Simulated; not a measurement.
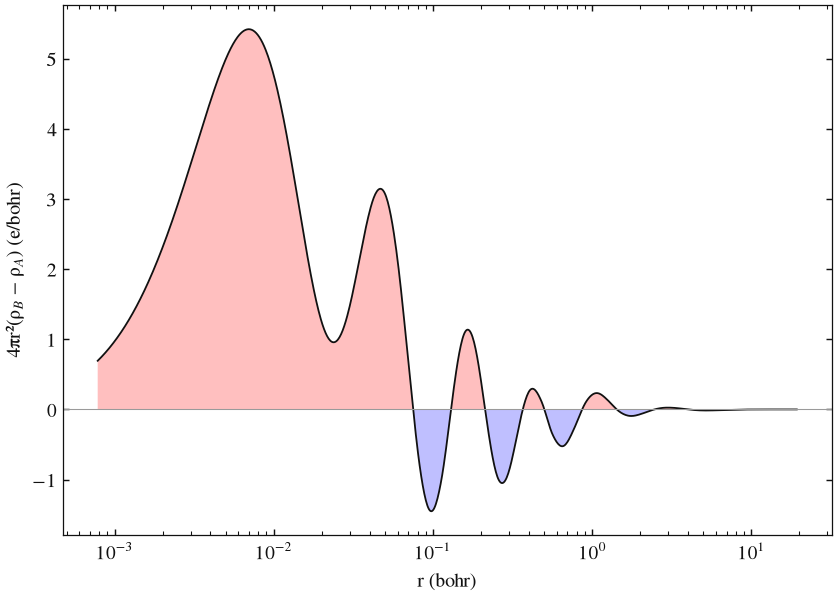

The neutral gadolinium atom in [Xe] 4f7 5d1 6s2 (open shells shared over both j by 2j + 1) was computed with two values of the speed of light (atomic units): c = 137.036; c = 171.295. Computed with the in-house radial solver: Dirac Kohn-Sham, PBE, spin-unpolarised, spherical densities, point nucleus.

The plot shows the radial density of run B less that of run A; on the logarithmic r axis, areas aren't charges.

Which run is A and which is B? Where does the charge move?

Answer. A is c = 171.295; B is c = 137.036. B holds 0.36 electrons more than A where the difference is positive (most at r = 0.0069 bohr) and 0.36 electrons fewer where it is negative (most at r = 0.098 bohr), with no net change.

Of two timed runs behind this, the shorter took 0.2 s of wall time and the longer 0.21 s, on one thread (processor not recorded).
